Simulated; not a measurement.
# The crystal structure of Ca₂Ta₂O₇

Ca₂Ta₂O₇ in the cubic space group Fd3̄m, with a = 10.407 Å. The picture shows the structure after relaxing cell and atoms with PBEsol.

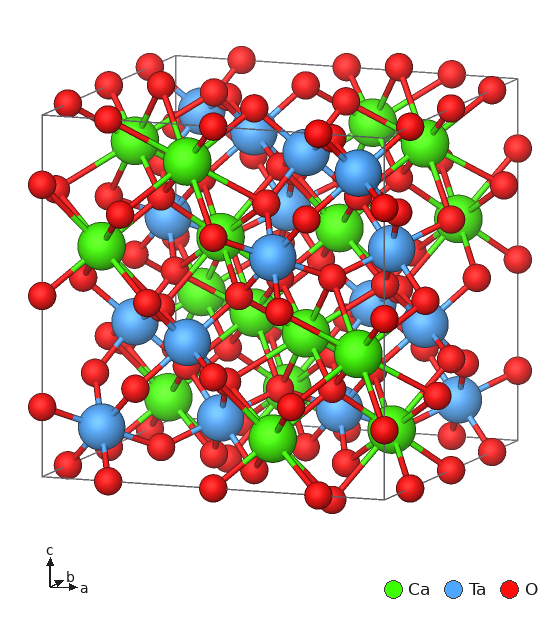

The frame is the conventional cell. Atoms beyond the cell are drawn where they complete the neighbours of those inside.

## Questions

1. How many O atoms surround each Ca, and how far away?
2. By how many O atoms is Ta surrounded, and in which shape?

## Answers

1. Eight O, two at 2.25 Å and six at 2.64 Å.
2. Six O, at the corners of an octahedron, 1.97 Å away.

Whether Ca₂Ta₂O₇ takes this structure at room conditions isn't tested here.

Measured cost: 30 s on 4 threads of Arm Neoverse V2, shared host (cell relaxation, PBEsol, Ca2Ta2O7, 22 atoms, k-mesh 5×5×5, cutoff 420 eV).
